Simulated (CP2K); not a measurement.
# CH4O (methanol): PBE0/def2-TZVP

What is the energy change on altering one bond length of CH4O (methanol) at PBE0/def2-TZVP? 

The results are computed with CP2K 2026.2.

1 further run of the same task is left out (set aside as unsound or not needed).

**Experimental background.**

From NIST CCCBDB, for the gas: dipole moment 1.7 D.

The runs below are set against these values where they give the same quantity.

## Step 1: The structure to begin with

The species is CH4O (6 atoms), meant as a singlet with charge 0. SMILES: `CO`. The coordinates come from a PBE0-D4/def2-TZVP relaxation.

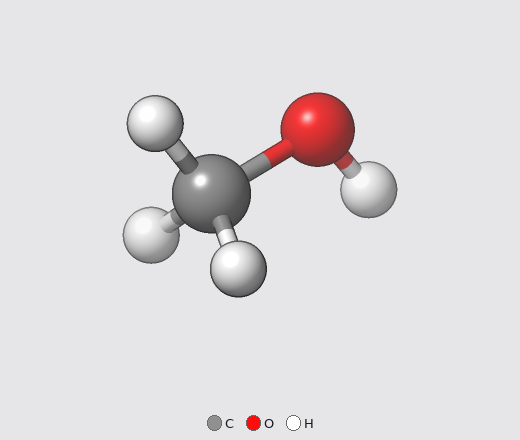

The structure, seen from a chosen angle (carbon grey, oxygen red, hydrogen white).

## Step 2: The energy at PBE0/def2-TZVP

Contents of molecule.xyz:

```xyz
6

C     -0.088400    -0.207400    -0.275700
O     -0.165000     0.316500     1.030100
H     -0.864700    -0.968400    -0.360900
H      0.878800    -0.683600    -0.479200
H     -0.272700     0.554400    -1.043400
H      0.512100     0.988500     1.129100
```

Contents of mol.inp:

```
&GLOBAL
  PROJECT mol
  RUN_TYPE ENERGY
  PRINT_LEVEL MEDIUM
&END GLOBAL
&FORCE_EVAL
  METHOD Quickstep
  &DFT
    BASIS_SET_FILE_NAME ./def2_tzvp.basis
    POTENTIAL_FILE_NAME POTENTIAL
    &QS
      METHOD GAPW
      EPS_DEFAULT 1.0E-10
    &END QS
    &MGRID
      CUTOFF 280
      REL_CUTOFF 50
      NGRIDS 4
    &END MGRID
    # no periodic images
    &POISSON
      PERIODIC NONE
      POISSON_SOLVER MULTIPOLE
    &END POISSON
    &SCF
      SCF_GUESS ATOMIC
      EPS_SCF 1.0E-07
      MAX_SCF 100
      ADDED_MOS 10
      &DIAGONALIZATION
        ALGORITHM STANDARD
      &END DIAGONALIZATION
      &MIXING
        METHOD DIRECT_P_MIXING
        ALPHA 0.4
      &END MIXING
    &END SCF
    &XC
      &XC_FUNCTIONAL
        &HYB_GGA_XC_PBEH
        &END HYB_GGA_XC_PBEH
      &END XC_FUNCTIONAL
      &HF
        FRACTION 0.25
        &SCREENING
          EPS_SCHWARZ 1.0E-10
        &END SCREENING
        &MEMORY
          MAX_MEMORY 1050
        &END MEMORY
      &END HF
    &END XC
    &PRINT
      &MOMENTS
        PERIODIC F
        REFERENCE COM
        MAX_MOMENT 1
      &END MOMENTS
      &MO ON
        ENERGIES T
        OCCUPATION_NUMBERS T
        NDIGITS 6
        &EACH
          QS_SCF 0
        &END EACH
        ADD_LAST NUMERIC
      &END MO
      &LOWDIN ON
      &END LOWDIN
      &HIRSHFELD OFF
      &END HIRSHFELD
    &END PRINT
  &END DFT
  &SUBSYS
    &CELL
      ABC 8.7 9 9.2
      PERIODIC NONE
    &END CELL
    &TOPOLOGY
      COORD_FILE_NAME molecule.xyz
      COORD_FILE_FORMAT XYZ
      &CENTER_COORDINATES
      &END CENTER_COORDINATES
    &END TOPOLOGY
    &KIND C
      BASIS_SET def2-TZVP
      POTENTIAL ALL
      LEBEDEV_GRID 194
      RADIAL_GRID 100
    &END KIND
    &KIND O
      BASIS_SET def2-TZVP
      POTENTIAL ALL
      LEBEDEV_GRID 194
      RADIAL_GRID 100
    &END KIND
    &KIND H
      BASIS_SET def2-TZVP
      POTENTIAL ALL
      LEBEDEV_GRID 194
      RADIAL_GRID 100
    &END KIND
  &END SUBSYS
&END FORCE_EVAL
```

Started as:

```sh
OMP_NUM_THREADS=1 cp2k.psmp -i mol.inp > mol.out 2>&1
```

The log of the run:

```text
CP2K| version string:                                       CP2K version 2026.2
[...]
 GLOBAL| Method name                                                        CP2K
[...]
 GLOBAL| Run type                                                         ENERGY
[...]
 DFT| Spin restricted Kohn-Sham (RKS) calculation                            RKS
 DFT| Multiplicity                                                             1
[...]
 DFT| Charge                                                                   0
[...]
 FUNCTIONAL| HYB_GGA_XC_PBEH:
[...]
 QS| Method:                                                                GAPW
[...]
 QS| Density cutoff [a.u.]:                                                140.0
[...]
 QS| Relative density cutoff [a.u.]:                                        25.0
[...]
                             - Atoms:                                          6
[...]
                             - Spherical basis functions:                     86
[...]
 Number of electrons:                                                         18
[...]
     1 P_Mix/Diag. 0.40E+00    4.8     0.26280504      -115.8338410439 -1.16E+02
[...]
    13 DIIS/Diag.  0.16E-06    1.2     0.00000003      -115.6371190416 -1.85E-13
  *** SCF run converged in    13 steps ***
[...]
  Overlap energy of the core charge distribution:               0.00000239118664
  Self energy of the core charge distribution:               -107.66476268239731
  Core Hamiltonian energy:                                    -11.61879715089939
  Hartree energy:                                              31.96158125721083
  Exchange-correlation energy:                                 -4.79414082888627
  Hartree-Fock Exchange energy:                                -3.70797320661920
[...]
                     Mulliken Population Analysis
 #  Atom  Element  Kind  Atomic population                           Net charge
       1     C        1          6.193545                             -0.193545
       2     O        2          8.459245                             -0.459245
       3     H        3          0.873291                              0.126709
       4     H        3          0.891394                              0.108606
       5     H        3          0.891020                              0.108980
       6     H        3          0.691506                              0.308494
 # Total charge                             18.000000                  0.000000
[...]
  Dipole moment [Debye]
    X=  0.1135068E+01 Y=  0.5442475E+00 Z= -0.1109419E+01  Total=      1.6779142
 ENERGY| Total FORCE_EVAL ( QS ) energy [hartree]           -115.637119041554030
[...]
```

Wall time 20 s (1 thread of Arm Neoverse V1, shared host); peak memory 0.51 GiB.

## Step 3: The distorted shape at the same level

Contents of qs.inp:

```
&FORCE_EVAL
  METHOD Quickstep
  &DFT
    BASIS_SET_FILE_NAME ./def2_tzvp.basis
    POTENTIAL_FILE_NAME POTENTIAL
    &QS
      METHOD GAPW
      EPS_DEFAULT 1.0E-10
    &END QS
    &MGRID
      CUTOFF 280
      REL_CUTOFF 50
      NGRIDS 4
    &END MGRID
    &POISSON
      PERIODIC NONE
      POISSON_SOLVER MULTIPOLE
    &END POISSON
    &SCF
      SCF_GUESS ATOMIC
      EPS_SCF 1.0E-07
      MAX_SCF 80
      ADDED_MOS 5
      &DIAGONALIZATION
        ALGORITHM STANDARD
      &END DIAGONALIZATION
      &MIXING
        METHOD DIRECT_P_MIXING
        ALPHA 0.4
      &END MIXING
    &END SCF
    &XC
      &XC_FUNCTIONAL
        &HYB_GGA_XC_PBEH
        &END HYB_GGA_XC_PBEH
      &END XC_FUNCTIONAL
      &HF
        FRACTION 0.25
        &SCREENING
          EPS_SCHWARZ 1.0E-10
        &END SCREENING
        &MEMORY
          MAX_MEMORY 1050
        &END MEMORY
      &END HF
    &END XC
    &PRINT
      &MOMENTS
        PERIODIC F
        REFERENCE COM
        MAX_MOMENT 1
      &END MOMENTS
      &MO ON
        ENERGIES T
        OCCUPATION_NUMBERS T
        NDIGITS 6
        &EACH
          QS_SCF 0
        &END EACH
        ADD_LAST NUMERIC
      &END MO
      &LOWDIN ON
      &END LOWDIN
      &HIRSHFELD OFF
      &END HIRSHFELD
    &END PRINT
  &END DFT
  &SUBSYS
    &CELL
      ABC 8.7 9.2 9.2
      PERIODIC NONE
    &END CELL
    &COORD
      C     -0.291520    -0.408990    -0.305399
      O     -0.368120     0.114910     1.000401
      H     -1.067820    -1.169990    -0.390599
      H      0.675680    -0.885190    -0.508899
      H     -0.475820     0.352810    -1.073099
      H      0.512100     0.988500     1.129100
    &END COORD
    &TOPOLOGY
      &CENTER_COORDINATES
      &END CENTER_COORDINATES
    &END TOPOLOGY
    &KIND C
      BASIS_SET def2-TZVP
      POTENTIAL ALL
      LEBEDEV_GRID 194
      RADIAL_GRID 100
    &END KIND
    &KIND O
      BASIS_SET def2-TZVP
      POTENTIAL ALL
      LEBEDEV_GRID 194
      RADIAL_GRID 100
    &END KIND
    &KIND H
      BASIS_SET def2-TZVP
      POTENTIAL ALL
      LEBEDEV_GRID 194
      RADIAL_GRID 100
    &END KIND
  &END SUBSYS
&END FORCE_EVAL

&GLOBAL
  PROJECT qs
  RUN_TYPE ENERGY
  PRINT_LEVEL MEDIUM
&END GLOBAL
```

Started as:

```sh
OMP_NUM_THREADS=1 cp2k.psmp qs.inp > qs.out
```

The log of the run:

```text
CP2K| version string:                                       CP2K version 2026.2
[...]
 GLOBAL| Method name                                                        CP2K
[...]
 GLOBAL| Run type                                                         ENERGY
[...]
 DFT| Spin restricted Kohn-Sham (RKS) calculation                            RKS
 DFT| Multiplicity                                                             1
[...]
 DFT| Charge                                                                   0
[...]
 FUNCTIONAL| HYB_GGA_XC_PBEH:
[...]
 QS| Method:                                                                GAPW
[...]
 QS| Density cutoff [a.u.]:                                                140.0
[...]
 QS| Relative density cutoff [a.u.]:                                        25.0
[...]
                             - Atoms:                                          6
[...]
                             - Spherical basis functions:                     86
[...]
 Number of electrons:                                                         18
[...]
     1 P_Mix/Diag. 0.40E+00    4.8     0.26226605      -115.6939478905 -1.16E+02
[...]
    17 DIIS/Diag.  0.16E-06    1.2     0.00000004      -115.5933306993 -2.13E-13
  *** SCF run converged in    17 steps ***
[...]
  Overlap energy of the core charge distribution:               0.00000233641296
  Self energy of the core charge distribution:               -107.66476268239731
  Core Hamiltonian energy:                                    -11.93445766708461
  Hartree energy:                                              32.32085318645039
  Exchange-correlation energy:                                 -4.73931417996044
  Hartree-Fock Exchange energy:                                -3.67681757886761
[...]
                     Mulliken Population Analysis
 #  Atom  Element  Kind  Atomic population                           Net charge
       1     C        1          6.185889                             -0.185889
       2     O        2          8.452287                             -0.452287
       3     H        3          0.872447                              0.127553
       4     H        3          0.890902                              0.109098
       5     H        3          0.890511                              0.109489
       6     H        3          0.707964                              0.292036
 # Total charge                             18.000000                 -0.000000
[...]
  Dipole moment [Debye]
    X=  0.1213022E+01 Y=  0.6202225E+00 Z= -0.1099693E+01  Total=      1.7508353
 ENERGY| Total FORCE_EVAL ( QS ) energy [hartree]           -115.593330699307188
[...]
```

Wall time 24 s (1 thread of Arm Neoverse V1, shared host); peak memory 0.51 GiB.

## Step 4: Outcome

Level: PBE0/def2-TZVP.

| quantity | value |
| --- | --- |
| first shape: total energy | -115.63712 Eh |
| first shape: dipole moment | 1.68 D |
| first shape: HOMO energy | -7.88 eV |
| first shape: LUMO energy | 1.12 eV |
| first shape: HOMO–LUMO gap | 9.00 eV |
| distorted shape: total energy | -115.59333 Eh |
| distorted shape: dipole moment | 1.75 D |
| distorted shape: HOMO energy | -7.68 eV |
| distorted shape: LUMO energy | -0.45 eV |
| distorted shape: HOMO–LUMO gap | 7.23 eV |
| energy change with the O2–H6 bond stretched from 0.959 to 1.247 Å | 1.192 eV |

In words: With the O2–H6 bond stretched from 0.959 to 1.247 Å the energy rises by 1.19 eV (115 kJ/mol). The measured dipole moment is 1.70 D (NIST CCCBDB); the computed value is 0.02 D (1.3 %) too low.
